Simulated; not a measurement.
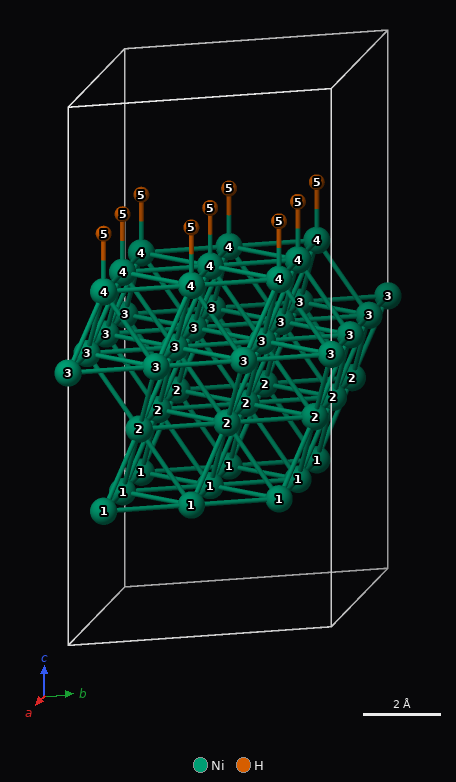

**Figure 1.** The input geometry (ball-and-stick view of the 3 × 3 repeat of the cell, with the vacuum cut short, seen slightly off an axis; atoms are numbered from 1 in the order of the input). An atom can appear more than once, as a periodic image. Near neighbours in the periodic cell (some may lie outside the picture): Ni has 9 Ni at 2.42 Å; Ni has 12 Ni at 2.40 to 2.42 Å; Ni has 1 H at 1.56 Å and 9 Ni at 2.40 to 2.42 Å; H has 1 Ni at 1.56 Å.

Ni4H: geometry relaxation (part 1 of 3)

System: Ni4H (slab, 5 atoms in the cell).
Method: DFT LDA, scalar-relativistic, plane waves, PAW, spin-polarised.

The structure derives from an entry of the Crystallography Open Database. The input holds or restrains some coordinates. Forces given for the steps count only the free coordinates. Figures and captions count atoms from 1; the log counts them from 0 in places.

What the program printed
```
Engine: dft, x86_64-unknown-linux-gnu
Pseudopotentials: kind: paw
Pseudopotential: Ni, paw, valence charge 18, recommended cutoff 420 eV (normal), Ni.paw
Pseudopotential: H, paw, valence charge 1, recommended cutoff 420 eV (normal), H.paw
Functional definition: SPW92
  exchange = slater_x
  correlation = pw_c
Crystal: 5 atoms, lattice volume = 126.568 Å³
Basis set: ecut = 420 eV, 2405 PW (Γ)
Bands: 47, of which v1, the nominal top of the filled ones, is band 37 counted from 1 (36 counted from 0)
Symmetry: 6 space group operations
k-points: 19 of 144 (time reversal used)
Non-local potential: Ni, projectors of the file, l = 0: 3, l = 1: 2, l = 2: 3, l = 3: 1
Non-local potential: H, projectors of the file, l = 0: 2, l = 1: 1
PAW form: soft (Blöchl's): semilocal exchange-correlation on the pseudo side does not see the compensation charge
PAW frozen core: Ni, regenerated for the run's functional, and the local potential with it (the file was generated under x = pbe(κ = 0.804, μ = 0.2195149727645171), c = pbe(β = 0.06672455060314922))
PAW one-centre angular grid: Ni, 590 points (default); XC on 64 Gauss nodes
PAW one-centre angular grid: H, 110 points (default); XC on 64 Gauss nodes
Initial density: superposition of atomic densities (neutral atoms: chi_scale 0, normalization atom)
Starting moments: Σ|m| = 3.86 μB on 5 of 5 sites
Initial wavefunctions: pseudopotential atomic-orbital guess
Functional: x = slater, c = lda
SCF iter   1: F=—  HF=-23103.313845 eV  |F-HF|=—  |Δ(HF+E_count)|=         —  Δρ=4.37e-2 (↑3.12e-2 ↓4.37e-2)  dr2=4.16e0  dr2_m=4.74e-1  M=2.993 μB ∫|m|=3.149 μB  β_m=1.00  ethr=3.10e-3  p=-0.000 e·Å  D=-1.35e-7 V/Å  ΔV_dip=0.00 eV  dr2_dipole=3.66e-3  V_vac-E_F(+/−)=7.58/7.58 eV  ⟨swp⟩=11.6  Hψ=9814  notcnv=0  defer=38
Mixer restart at iter 1: flushing history
efield: sawtooth ramp at fractional position 0.9405 (placed from the atoms, in the widest stretch of the axis that holds none; the zero of the levels goes with the place), width 0.1000; the density the first Hamiltonian is built on has a dipole p = -0.000 e·Å; the dipole correction subtracts the counter field D = -1.35e-7 V/Å, which shifts the + side's vacuum level by +0.00 eV against the − side's; the planar-averaged density in the ramp window peaks in size at 1.1e-5 e/Å³
preconditioner: auto → LDOS  [metal: Δε(μ)=0.034 eV  Ē_g=8.590 eV  σ=0.100 eV  W_gap=0.19  n_scr=18 (ndim 8)  ℏωp=21.1 eV  f_vac=0.594  D(μ)=6.00/eV (n_scr^D=22)]
spin=Collinear: LDOS preconditioning applied to the charge; magnetization (m = ρ↑ − ρ↓) channel mixes plain (no charge-response kernel on spin).
SCF iter   2: F=—  HF=-23103.532961 eV  |F-HF|=—  |Δ(HF+E_count)|=   2.19e-1  Δρ=1.62e-2 (↑1.24e-2 ↓1.62e-2)  dr2=5.51e-1  dr2_m=4.98e-2  M=2.716 μB ∫|m|=2.941 μB  β_m=0.30  ethr=3.10e-3  p=0.006 e·Å  D=8.10e-3 V/Å  ΔV_dip=-0.20 eV  dr2_dipole=5.04e-2  V_vac-E_F(+/−)=6.54/6.74 eV  ⟨swp⟩=2.8  Hψ=3197  notcnv=0  defer=134
density mixer auto → msr1: a metal under ldos (density of states about μ 3.24 of a free-electron gas's, 18 screened modes)
SCF iter   3: F=—  HF=-23104.939566 eV  |F-HF|=—  |Δ(HF+E_count)|=    1.41e0  Δρ=1.06e-2 (↑5.81e-3 ↓1.06e-2)  dr2=1.38e-1  dr2_m=4.01e-2  M=2.683 μB ∫|m|=2.906 μB  β_m=0.49  ethr=7.55e-4  p=0.006 e·Å  D=7.98e-3 V/Å  ΔV_dip=-0.20 eV  dr2_dipole=1.15e-2  V_vac-E_F(+/−)=6.12/6.32 eV  ⟨swp⟩=3.0  Hψ=3079  notcnv=0  defer=136
SCF iter   4: F=—  HF=-23106.939394 eV  |F-HF|=—  |Δ(HF+E_count)|=         —  Δρ=2.02e-2 (↑1.20e-2 ↓2.02e-2)  dr2=1.70e-1  dr2_m=2.65e-1  M=2.139 μB ∫|m|=2.391 μB  β_m=0.49  ethr=1.88e-4  p=0.009 e·Å  D=1.27e-2 V/Å  ΔV_dip=-0.32 eV  dr2_dipole=8.58e-3  V_vac-E_F(+/−)=5.48/5.80 eV  ⟨swp⟩=4.0  Hψ=4344  notcnv=0  defer=138
SCF iter   5: F=—  HF=-23107.297203 eV  |F-HF|=—  |Δ(HF+E_count)|=   3.58e-1  Δρ=1.25e-2 (↑8.52e-3 ↓1.25e-2)  dr2=3.44e-2  dr2_m=1.22e-1  M=2.046 μB ∫|m|=2.285 μB  β_m=0.74  ethr=1.88e-4  p=0.011 e·Å  D=1.54e-2 V/Å  ΔV_dip=-0.38 eV  dr2_dipole=4.55e-5  V_vac-E_F(+/−)=5.30/5.69 eV  ⟨swp⟩=2.1  Hψ=2919  notcnv=0  defer=142
SCF iter   6: F=—  HF=-23107.445176 eV  |F-HF|=—  |Δ(HF+E_count)|=   1.48e-1  Δρ=2.71e-3 (↑2.71e-3 ↓2.24e-3)  dr2=2.89e-2  dr2_m=1.92e-3  M=1.926 μB ∫|m|=2.142 μB  β_m=0.65  ethr=4.71e-5  p=0.009 e·Å  D=1.22e-2 V/Å  ΔV_dip=-0.31 eV  dr2_dipole=3.58e-3  V_vac-E_F(+/−)=5.29/5.60 eV  ⟨swp⟩=2.3  Hψ=3280  notcnv=0  defer=144
SCF iter   7: F=—  HF=-23107.440109 eV  |F-HF|=—  |Δ(HF+E_count)|=   5.07e-3  Δρ=1.62e-3 (↑7.54e-4 ↓1.62e-3)  dr2=6.00e-3  dr2_m=7.74e-4  M=1.934 μB ∫|m|=2.157 μB  β_m=0.62  ethr=3.95e-5  p=0.011 e·Å  D=1.55e-2 V/Å  ΔV_dip=-0.39 eV  dr2_dipole=1.56e-3  V_vac-E_F(+/−)=5.18/5.57 eV  ⟨swp⟩=2.0  Hψ=2737  notcnv=0  defer=144
SCF iter   8: F=—  HF=-23107.441014 eV  |F-HF|=—  |Δ(HF+E_count)|=   9.05e-4  Δρ=6.24e-4 (↑6.24e-4 ↓4.24e-4)  dr2=4.09e-4  dr2_m=1.99e-4  M=1.939 μB ∫|m|=2.168 μB  β_m=0.64  ethr=8.22e-6  p=0.009 e·Å  D=1.34e-2 V/Å  ΔV_dip=-0.33 eV  dr2_dipole=5.82e-6  V_vac-E_F(+/−)=5.22/5.56 eV  ⟨swp⟩=2.0  Hψ=2617  notcnv=0  defer=144
SCF iter   9: F=—  HF=-23107.441249 eV  |F-HF|=—  |Δ(HF+E_count)|=   2.35e-4  Δρ=3.59e-4 (↑2.33e-4 ↓3.59e-4)  dr2=1.33e-4  dr2_m=6.35e-5  M=1.941 μB ∫|m|=2.175 μB  β_m=0.61  ethr=5.60e-7  p=0.009 e·Å  D=1.32e-2 V/Å  ΔV_dip=-0.33 eV  dr2_dipole=3.07e-6  V_vac-E_F(+/−)=5.23/5.56 eV  ⟨swp⟩=3.2  Hψ=3437  notcnv=0  defer=144
SCF iter  10: F=—  HF=-23107.441263 eV  |F-HF|=—  |Δ(HF+E_count)|=   1.36e-5  Δρ=1.79e-4 (↑1.34e-4 ↓1.79e-4)  dr2=3.55e-5  dr2_m=1.78e-5  M=1.941 μB ∫|m|=2.180 μB  β_m=0.61  ethr=1.83e-7  p=0.009 e·Å  D=1.30e-2 V/Å  ΔV_dip=-0.32 eV  dr2_dipole=2.01e-6  V_vac-E_F(+/−)=5.23/5.55 eV  ⟨swp⟩=2.1  Hψ=2781  notcnv=0  defer=144
SCF iter  11: F=—  HF=-23107.441266 eV  |F-HF|=—  |Δ(HF+E_count)|=   3.20e-6  Δρ=8.75e-5 (↑7.93e-5 ↓8.75e-5)  dr2=1.17e-5  dr2_m=3.84e-6  M=1.941 μB ∫|m|=2.182 μB  β_m=0.65  ethr=4.87e-8  p=0.009 e·Å  D=1.30e-2 V/Å  ΔV_dip=-0.32 eV  dr2_dipole=5.61e-7  V_vac-E_F(+/−)=5.23/5.55 eV  ⟨swp⟩=2.1  Hψ=2672  notcnv=0  defer=144
SCF iter  12: F=—  HF=-23107.441271 eV  |F-HF|=—  |Δ(HF+E_count)|=   5.21e-6  Δρ=3.88e-5 (↑3.37e-5 ↓3.88e-5)  dr2=1.63e-6  dr2_m=1.25e-6  M=1.941 μB ∫|m|=2.182 μB  β_m=0.74  ethr=1.60e-8  p=0.009 e·Å  D=1.30e-2 V/Å  ΔV_dip=-0.32 eV  dr2_dipole=3.89e-9  V_vac-E_F(+/−)=5.23/5.55 eV  ⟨swp⟩=2.7  Hψ=3512  notcnv=0  defer=144
iter 13 did not close the SCF: its close was put off for the exchange–correlation potential of the local minority spin (scf_convergence_deferred on its scf_iter line)
SCF iter  13: F=-23107.441271 eV  HF=-23107.441272 eV  |F-HF|=1.18e-6  |Δ(HF+E_count)|=   5.68e-7  Δρ=2.43e-5 (↑1.36e-5 ↓2.43e-5)  dr2=1.24e-6  dr2_m=9.35e-8  M=1.941 μB ∫|m|=2.182 μB  β_m=0.82  ethr=2.24e-9  p=0.009 e·Å  D=1.30e-2 V/Å  ΔV_dip=-0.32 eV  dr2_dipole=3.76e-8  V_vac-E_F(+/−)=5.23/5.55 eV  ⟨swp⟩=19.0  Hψ=17649  notcnv=0
iter 14 did not close the SCF: its close was put off for an unfilled level that stood over its bar (scf_convergence_deferred on its scf_iter line)
SCF iter  14: F=-23107.441270 eV  HF=-23107.441272 eV  |F-HF|=1.43e-6  |Δ(HF+E_count)|=   8.34e-8  Δρ=2.61e-5 (↑1.35e-5 ↓2.61e-5)  dr2=1.39e-6  dr2_m=5.68e-8  M=1.941 μB ∫|m|=2.182 μB  β_m=0.61  ethr=1.70e-9  p=0.009 e·Å  D=1.30e-2 V/Å  ΔV_dip=-0.32 eV  dr2_dipole=4.58e-8  V_vac-E_F(+/−)=5.23/5.55 eV  ⟨swp⟩=11.1  Hψ=15229  notcnv=0
iter 15 did not close the SCF: its close was put off for an unfilled level that stood over its bar (scf_convergence_deferred on its scf_iter line)
SCF iter  15: F=-23107.441272 eV  HF=-23107.441272 eV  |F-HF|=4.81e-8  |Δ(HF+E_count)|=   1.38e-7  Δρ=4.53e-6 (↑3.33e-6 ↓4.53e-6)  dr2=6.20e-8  dr2_m=5.75e-9  M=1.941 μB ∫|m|=2.182 μB  β_m=0.70  ethr=1.70e-9  p=0.009 e·Å  D=1.30e-2 V/Å  ΔV_dip=-0.32 eV  dr2_dipole=1.72e-11  V_vac-E_F(+/−)=5.22/5.55 eV  ⟨swp⟩=11.1  Hψ=14960  notcnv=0
iter 16 did not close the SCF: its close was put off for an unfilled level that stood over its bar (scf_convergence_deferred on its scf_iter line)
SCF iter  16: F=-23107.441272 eV  HF=-23107.441272 eV  |F-HF|=3.90e-8  |Δ(HF+E_count)|=   6.78e-9  Δρ=2.33e-6 (↑1.41e-6 ↓2.33e-6)  dr2=3.32e-8  dr2_m=1.15e-9  M=1.941 μB ∫|m|=2.182 μB  β_m=0.69  ethr=8.50e-11  p=0.009 e·Å  D=1.30e-2 V/Å  ΔV_dip=-0.32 eV  dr2_dipole=7.08e-9  V_vac-E_F(+/−)=5.22/5.55 eV  ⟨swp⟩=9.3  Hψ=12599  notcnv=0
iter 17 did not close the SCF: its close was put off for an unfilled level that stood over its bar (scf_convergence_deferred on its scf_iter line)
SCF iter  17: F=-23107.441272 eV  HF=-23107.441272 eV  |F-HF|=2.72e-8  |Δ(HF+E_count)|=  5.42e-10  Δρ=1.47e-6 (↑6.67e-7 ↓1.47e-6)  dr2=2.10e-8  dr2_m=4.43e-10  M=1.941 μB ∫|m|=2.182 μB  β_m=0.59  ethr=4.54e-11  p=0.009 e·Å  D=1.30e-2 V/Å  ΔV_dip=-0.32 eV  dr2_dipole=6.78e-9  V_vac-E_F(+/−)=5.22/5.55 eV  ⟨swp⟩=8.5  Hψ=11601  notcnv=0  recentre
SCF iter  18: F=-23107.441272 eV  HF=-23107.441272 eV  |F-HF|=5.14e-9  |Δ(HF+E_count)|=  2.40e-10  Δρ=6.00e-7 (↑5.37e-7 ↓6.00e-7)  dr2=4.16e-9  dr2_m=6.76e-11  M=1.941 μB ∫|m|=2.182 μB  ethr=2.88e-11  p=0.009 e·Å  D=1.30e-2 V/Å  ΔV_dip=-0.32 eV  dr2_dipole=1.14e-9  V_vac-E_F(+/−)=5.22/5.55 eV  ⟨swp⟩=6.7  Hψ=9850  notcnv=0
SCF 1 converged in 18 iterations: F = -23107.441272 eV  dr2 = 4.16e-9
  greatest PAW one-centre occupation: 1.002 electrons in one spin orbital (limit 2), on the Ni atom at site 0 (counted from 0), in its partial waves of l = 1
relax step   1: F+E_penalty+E_count = -23107.44127175 eV  Δ(F+E_penalty+E_count) = +0.000e0 eV  max|allowed force component| = 1.513e0 eV/Å  Δτ_max = 0.0000 Å  (18 SCF iters, dr2 threshold 2.25e-5 eV, accepted)
Initial density: handed on by an earlier stage of this run
Starting moments: Σ|m| = 3.86 μB on 5 of 5 sites; this step starts from the density that it was given
Initial wavefunctions: those handed on with the density
iter 1 solved again at ethr=2.92e-5 eV; its pass at ethr=3.10e-3 eV (dr2=2.13e-2 eV) is discarded
```

Run time: the LDA relaxation behind this (5 atoms in its input) needed 58 s of wall time on 2 threads of Intel Xeon 6975P-C (Granite Rapids), with a peak memory of 0.52 GiB. Launch command: `dft run input.yaml --threads 2 --pin off --max-ram 5120MiB --backend cpu --events-out ev --progress --plain --runs-dir out`. The host was shared, and the program was a development build.
